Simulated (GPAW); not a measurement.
## Dielectric function and optical constants of CaMnSn

Aim: the dielectric function of CaMnSn, and the optical constants that follow from it.

Method: DFT, PBE, plane-wave PAW (GPAW data sets), scalar-relativistic, RPA, optical limit, in GPAW 26.7.0.

## 1. The structure

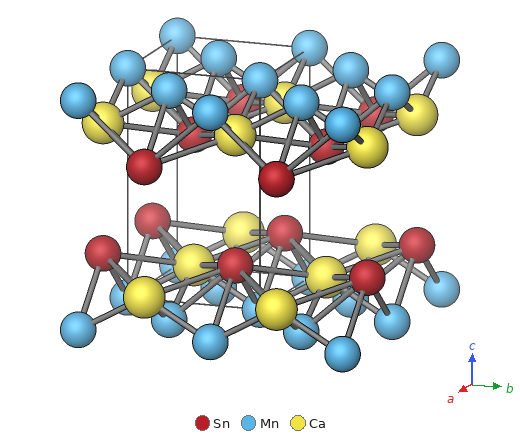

Start, viewed slightly off an axis; tin red, manganese blue, calcium yellow. 2×2×1 cells are drawn. Some periodic images of atoms are drawn too.

## 2. Ground state

First the ground state: is it a metal or has it a gap?

This step: DFT, PBE, plane-wave PAW (GPAW data sets), scalar-relativistic, ground state (GPAW 26.7.0).

gs.py reads:

```python
from ase import Atoms
from ase.dft.bandgap import bandgap
from gpaw import GPAW, PW, FermiDirac

atoms = Atoms(['Sn', 'Sn', 'Mn', 'Mn', 'Ca', 'Ca'],
              cell=[[4.48400000, 0.00000000, 0.00000000],
                    [0.00000000, 4.48400000, 0.00000000],
                    [0.00000000, 0.00000000, 7.50700000]],
              scaled_positions=[[0.50000000, 0.00000000, 0.26300000],
                                [0.00000000, 0.50000000, 0.73700000],
                                [0.50000000, 0.50000000, 0.00000000],
                                [0.00000000, 0.00000000, 0.00000000],
                                [0.50000000, 0.00000000, 0.83200000],
                                [0.00000000, 0.50000000, 0.16800000]],
              pbc=[True, True, True])
atoms.set_initial_magnetic_moments([0.0, 0.0, 4.0, 4.0, 0.0, 0.0])
atoms.calc = GPAW(mode=PW(400), xc='PBE', kpts={'size': (5, 5, 3), 'gamma': True},
                  occupations=FermiDirac(0.05), maxiter=150, txt='gs.txt')
print('energy (eV)', atoms.get_potential_energy())
print('Fermi level (eV)', atoms.calc.get_fermi_level())
print('valence electrons', atoms.calc.get_number_of_electrons())
print('gap (eV)', bandgap(atoms.calc, output=None)[0])
print('direct gap (eV)', bandgap(atoms.calc, direct=True, output=None)[0])
print('moments', atoms.get_magnetic_moments().round(3).tolist())
atoms.calc.write('gs.gpw')
```

Launch:

```
$ OMP_NUM_THREADS=1 python gs.py
```

Numbers of over 12 decimals in the logs are rounded to 6 here.

The program printed:

```text
__  _  _
 | _ |_)|_||  |
 |__||  | ||/\| - 26.7.0

Versions:
  Python: 3.12.14
  ASE:    3.29.0
  Numpy:  2.5.5
  Scipy:  1.18.1
  Libxc:  7.0.0

Input parameters:
  mode=PW(ecut=400.0),
  kpts=MonkhorstPack(size=(5, 5, 3), gamma=True),
  maxiter=150,
  occupations=Occupations(name='fermi-dirac', width=0.05, fixmagmom=False),
  xc=XC(name='PBE')

Diagonalizing LCAO Hamiltonian
Converting LCAO to pw mode
    .----------.
   /|          |
  / |          |
 *  |          |
 | Sn          |
 |  |  Ca      |
 |  |          |
 |  |          |
 |  |          |
 | Ca----------.
 | /   Snn    /
 |/          /
 Mn---------*

Atoms  # Å, Bohr magnetons
|   | symbol |        x |        y |        z |    initial magnetic moments |
| 0 |     Sn | 2.242000 | 0.000000 | 1.974341 | ( 0.0000,  0.0000,  0.0000) |
| 1 |     Sn | 0.000000 | 2.242000 | 5.532659 | ( 0.0000,  0.0000,  0.0000) |
| 2 |     Mn | 2.242000 | 2.242000 | 0.000000 | ( 0.0000,  0.0000,  4.0000) |
| 3 |     Mn | 0.000000 | 0.000000 | 0.000000 | ( 0.0000,  0.0000,  4.0000) |
| 4 |     Ca | 2.242000 | 0.000000 | 6.245824 | ( 0.0000,  0.0000,  0.0000) |
| 5 |     Ca | 0.000000 | 2.242000 | 1.261176 | ( 0.0000,  0.0000,  0.0000) |

Unit cell  # Å
| periodic |        x |        y |        z |  lengths |    angles |
|      yes | 4.484000 | 0.000000 | 0.000000 | 4.484000 | 90.000000 |
|      yes | 0.000000 | 4.484000 | 0.000000 | 4.484000 | 90.000000 |
|      yes | 0.000000 | 0.000000 | 7.507000 | 7.507000 | 90.000000 |

Number of symmetries: 8
Symmetry operations  # r_c * U_cc + t_c -> r_c
|   | kind |            matrix            |
| 0 |  E   |  1, 0, 0,  0, 1, 0,  0, 0, 1 |
| 1 |  σ   |  1, 0, 0,  0,-1, 0,  0, 0, 1 |
| 2 |  C2  |  0, 1, 0,  1, 0, 0,  0, 0,-1 |
| 3 |  S4  |  0, 1, 0, -1, 0, 0,  0, 0,-1 |
| 4 |  S4  |  0,-1, 0,  1, 0, 0,  0, 0,-1 |
| 5 |  C2  |  0,-1, 0, -1, 0, 0,  0, 0,-1 |
| 6 |  σ   | -1, 0, 0,  0, 1, 0,  0, 0, 1 |
| 7 |  C2  | -1, 0, 0,  0,-1, 0,  0, 0, 1 |

BZ-sampling:
  Number of BZ points: 75
  Number of IBZ points: 12

  Monkhorst-Pack size: [5, 5, 3]
  Monkhorst-Pack shift: [0, 0, 0]

K-points  # in reciprocal-cell coordinates
|     |                                coordinates |     weight |
|   0 | (  0.00000000,   0.00000000,   0.00000000) | 0.01333333 |
|   1 | (  0.00000000,   0.00000000,   0.33333333) | 0.02666667 |
|   2 | (  0.20000000,   0.00000000,   0.00000000) | 0.05333333 |
|   3 | (  0.20000000,   0.00000000,   0.33333333) | 0.10666667 |
|   4 | (  0.20000000,   0.20000000,   0.00000000) | 0.05333333 |
|   5 | (  0.20000000,   0.20000000,   0.33333333) | 0.10666667 |
|   6 | (  0.40000000,   0.00000000,   0.00000000) | 0.05333333 |
|   7 | (  0.40000000,   0.00000000,   0.33333333) | 0.10666667 |
|   8 | (  0.40000000,   0.20000000,   0.00000000) | 0.10666667 |
|   9 | (  0.40000000,   0.20000000,   0.33333333) | 0.21333333 |
| ... |                                            |            |
|  11 | (  0.40000000,   0.40000000,   0.33333333) | 0.10666667 |

Plane wave coefficients: 2769
Cutoff: 400.0 eV

Spin-components: 2 (collinear spins)
Bands:           54
Projectors:      34
Spin-degeneracy: 1
Datatype:        complex128

Parallelization:
  kpt:    1
  domain: 1
  band:   1

Density:
  Valence electrons: 78.0
  Components: 2
  Grid points: [21 21 35]
  Charge: 0.0  # |e|

Potential:
  Grid points: [21 21 35]

species:
  Sn:
    name:    Tin
    id:
    Z:       50.0
    valence: 14
    core:    36
    charge:  0.0  # [|e|]
    compensation charges:
      type: gauss
      rc: 0.38  # [Å]
      lmax: 2
    cutoffs:
      filter: 2.23  # [Å]
      core: 2.35  # [Å]
    projectors
    | kind |    occ | energy [eV] | rcut [Å] |
    |   5s |  2.000 |     -10.538 |    1.201 |
    |   5p |  2.000 |      -3.696 |    1.270 |
    |   4d | 10.000 |     -25.845 |    1.185 |
    |    s |        |      16.674 |    1.201 |
    |    p |        |      23.515 |    1.270 |
    |    d |        |       1.367 |    1.185 |

    Using partial waves for Sn as LCAO basis

  Mn:
    name:    Manganese
    id:
    Z:       25.0
    valence: 15
    core:    10
    charge:  0.0  # [|e|]
    compensation charges:
      type: gauss
      rc: 0.38  # [Å]
      lmax: 2
    cutoffs:
      filter: 2.14  # [Å]
      core: 0.86  # [Å]
    projectors
    | kind |    occ | energy [eV] | rcut [Å] |
    |   3s |  2.000 |     -85.859 |    1.275 |
    |   4s |  2.000 |      -5.106 |    1.275 |
    |   3p |  6.000 |     -54.597 |    1.281 |
    |   4p |  0.000 |      -1.371 |    1.281 |
    |   3d |  5.000 |      -6.771 |    1.138 |
    |    d |        |      20.441 |    1.138 |

    Using partial waves for Mn as LCAO basis

  Ca:
    name:    Calcium
    id:
    Z:       20.0
    valence: 10
    core:    10
    charge:  0.0  # [|e|]
    compensation charges:
      type: gauss
      rc: 0.37  # [Å]
      lmax: 2
    cutoffs:
      filter: 2.10  # [Å]
      core: 1.17  # [Å]
    projectors
    | kind |    occ | energy [eV] | rcut [Å] |
    |   3s |  2.000 |     -47.086 |    1.175 |
    |   4s |  2.000 |      -3.766 |    1.175 |
    |   3p |  6.000 |     -28.008 |    1.154 |
    |    p |        |      -0.797 |    1.154 |
    |    d |        |       0.000 |    0.937 |

    Using partial waves for Ca as LCAO basis

Reference energy: -436071.301224  # eV

eigensolver:
  PPCG
  Converge bands: occupied
  niter=2

density mixing:
  MSR1-Mixer
  Pratt-step length: 0.05
  Maximum mixing coefficient: 0.75
  Old densities: 10
  SVD Regularization: 0.005
  Good broyden scale: 1.0
  Trust region scale: 1.0
  Backstep threshold: 4.0
  History deletion threshold: 6.0
  Fourier metric: weight=20.0, sigma=0.015

occupation numbers:
  Fermi-Dirac:
    width: 0.0500  # eV

poisson solver:
  ecut: 3200.0  # eV

xc functional:
  name: PBE with 2 nearest neighbor stencil

convergence criteria:
- Maximum [total energy] change in last 3 cyles: 0.0005 eV / valence electron
- Maximum integral of absolute [dens]ity change: 0.0001 electrons / valence electron
- Maximum integral of absolute [eigenst]ate change: 4e-08 eV^2 / valence electron
maximum number of iterations: 150

SCF iterations
|iter     |      energy | eigst |  dens |  magmom |
|iter:   1||  -30.375503 | +0.56 |       |  +8.0328|
|iter:   2||  -28.148451 | -0.13 | -0.85 |  +7.8224|
|iter:   3||  -27.982610 | -1.01 | -1.23 |  +7.7009|
|iter:   4||  -27.940564 | -1.47 | -1.36 |  +7.3896|
|iter:   5||  -27.986474 | -2.61 | -1.53 |  +7.2287|
|iter:   6||  -28.076632 | -2.63 | -1.65 |  +6.9410|
|iter:   7||  -28.125329 | -2.67 | -1.87 |  +6.6595|
|iter:   8||  -28.149052 | -3.01 | -2.21 |  +6.6025|
|iter:   9||  -28.131030c| -3.11 | -2.05 |  +6.5017|
|iter:  10||  -28.133145c| -3.70 | -2.53 |  +6.3713|
|iter:  11||  -28.133659c| -4.40 | -2.85 |  +6.3142|
|iter:  12||  -28.133735c| -5.04 | -3.24 |  +6.2953|
|iter:  13||  -28.133724c| -5.69 | -3.65 |  +6.2943|
|iter:  14||  -28.133720c| -6.49 | -3.98 |  +6.2934|
|iter:  15||  -28.133715c| -7.03 | -4.40c|  +6.2931|
|iter:  16||  -28.133714c| -7.76c| -4.96c|  +6.2930|

Converged in 16 steps
SCF loop duration: 96.171 s (6.011 s/step)
Energy contributions relative to reference atoms: (reference = -436071.301224)

Energy contributions:
  Kinetic:          41.849120
  Coulomb:         -22.883784
  Zero:             -0.736238
  External:          0.000000
  Xc:              -46.343880
  Entropy:          -0.037864
  Spinorbit:         0.000000
  ----------------------------
  Free energy:     -28.152646
  Extrapolated:    -28.133714

dipole moment: (-39.915058, -39.915058, -33.402584)  # |e|*Ang

Total magnetic moment: (0.000000, 0.000000, 6.293030)

Local magnetic moments
|        x |        y |         z |
| 0.000000 | 0.000000 | -0.067458 |  # Sn   0
| 0.000000 | 0.000000 | -0.067458 |  # Sn   1
| 0.000000 | 0.000000 |  3.011238 |  # Mn   2
| 0.000000 | 0.000000 |  3.011300 |  # Mn   3
| 0.000000 | 0.000000 |  0.030789 |  # Ca   4
| 0.000000 | 0.000000 |  0.030789 |  # Ca   5

Fermi level: 5.461
Eigenvalues  # (at kpt = [0.000, 0.000, 0.000])
| band index |      eig [eV] | occ [0-1] |      eig [eV] | occ [0-1] |
|          0 |       -75.123 |     1.000 |       -71.862 |     1.000 |
|        ... |               |           |               |           |
|         31 |         2.724 |     1.000 |         4.772 |     1.000 |
|         32 |         2.724 |     1.000 |         4.772 |     1.000 |
|         33 |         3.153 |     1.000 |         4.901 |     1.000 |
|         34 |         3.364 |     1.000 |         5.028 |     1.000 |
|         35 |         3.364 |     1.000 |         5.028 |     1.000 |
|         36 |         3.455 |     1.000 |         5.273 |     0.977 |
|         37 |         3.469 |     1.000 |         6.263 |     0.000 |
|         38 |         4.502 |     1.000 |         6.615 |     0.000 |
|         39 |         5.267 |     0.980 |         6.615 |     0.000 |
|         40 |         5.267 |     0.980 |         7.030 |     0.000 |
|         41 |         5.921 |     0.000 |         7.037 |     0.000 |
|         42 |         6.385 |     0.000 |         7.616 |     0.000 |
|         43 |         6.868 |     0.000 |         7.616 |     0.000 |
|         44 |         7.048 |     0.000 |         7.654 |     0.000 |
|         45 |         7.048 |     0.000 |         7.680 |     0.000 |
|         46 |         7.503 |     0.000 |         7.705 |     0.000 |
|        ... |               |           |               |           |
|         53 |        10.993 |     0.000 |        11.374 |     0.000 |

No gap
No difference between direct/indirect transitions

--- standard output ---
energy (eV) -28.133714
Fermi level (eV) 5.460788
valence electrons 78.0
gap (eV) 0.0
direct gap (eV) 0.0
moments [-0.067, -0.067, 3.011, 3.011, 0.031, 0.031]
```

Elapsed: 99 s, on 1 thread of Arm Neoverse V2, shared host; peak memory 0.24 GiB.

This step gave:

```
energy       : -28.13 eV
Fermi energy : 5.461 eV
electrons    : 78
site moments : -0.067, -0.067, 3.011, 3.011, 0.031, 0.031 μB
```

There are states at the Fermi level within the smearing, so the occupations stay smeared and the carriers get a Drude term.

## 3. Bands for the response

At the fixed density, many empty bands are solved on the mesh of the response, since the spectrum sums over them.

This step: DFT, PBE, plane-wave PAW (GPAW data sets), scalar-relativistic, bands at fixed density (GPAW 26.7.0).

nscf.py reads:

```python
from ase.dft.bandgap import bandgap
from gpaw import GPAW, FermiDirac

calc = GPAW('gs.gpw').fixed_density(kpts={'size': (8, 8, 6), 'gamma': True}, nbands=67, convergence={'bands': 61},
                                    occupations=FermiDirac(0.05), txt='nscf.txt')
print('gap (eV)', bandgap(calc, output=None)[0])
print('direct gap (eV)', bandgap(calc, direct=True, output=None)[0])
calc.write('full.gpw', mode='all')
```

Launch:

```
$ OMP_NUM_THREADS=1 python nscf.py
```

The program printed:

```text
Diagonalizing LCAO Hamiltonian
Converting LCAO to pw mode
convergence criteria:
- Maximum integral of absolute [eigenst]ate change: 4e-08 eV^2 / valence electron
maximum number of iterations: 150

SCF iterations
|iter     |      energy | eigst |  dens |  magmom |
|iter:   1||             | +2.07 |       |  +6.2930|
|iter:   2||             | +1.39 |       |  +6.2930|
|iter:   3||             | +0.43 |       |  +6.2930|
|iter:   4||             | -0.47 |       |  +6.2930|
|iter:   5||             | -1.44 |       |  +6.2930|
|iter:   6||             | -2.32 |       |  +6.2930|
|iter:   7||             | -3.16 |       |  +6.2930|
|iter:   8||             | -3.96 |       |  +6.2930|
|iter:   9||             | -4.71 |       |  +6.2930|
|iter:  10||             | -5.45 |       |  +6.2930|
|iter:  11||             | -6.17 |       |  +6.2930|
|iter:  12||             | -6.83 |       |  +6.2930|
|iter:  13||             | -7.40 |       |  +6.2930|
|iter:  14||             | -7.87c|       |  +6.2930|
SCF steps: 14
  __  _  _
 | _ |_)|_||  |
 |__||  | ||/\| - 26.7.0

Versions:
  Python: 3.12.14
  ASE:    3.29.0
  Numpy:  2.5.5
  Scipy:  1.18.1
  Libxc:  7.0.0

Input parameters:
  mode=PW(ecut=400.0),
  convergence={'bands': 61},
  gpts=array([21, 21, 35]),
  kpts=MonkhorstPack(size=(8, 8, 6), gamma=True),
  maxiter=150,
  nbands=67,
  occupations=Occupations(name='fermi-dirac', width=0.05, fixmagmom=False),
  parallel={},
  xc=XC(name='PBE')

--- standard output ---
gap (eV) 0.0
direct gap (eV) 0.0
```

Run time: 7.9 min. Hardware: 1 thread; peak memory 0.6 GiB.

(Continued in part 2 of 2.)

[Machine, clock and banner lines and Python warnings are left out of the logs.]

[Logs are printed without paths, hosts, clocks, repeated set-up lines and the standing remarks that a program may print on its own settings, such as how far it seeks lower states.]

[Hosts, paths, dates, database ids (printed as entryN), source tags and the programs' standing remarks are cut or masked in the printed files.]
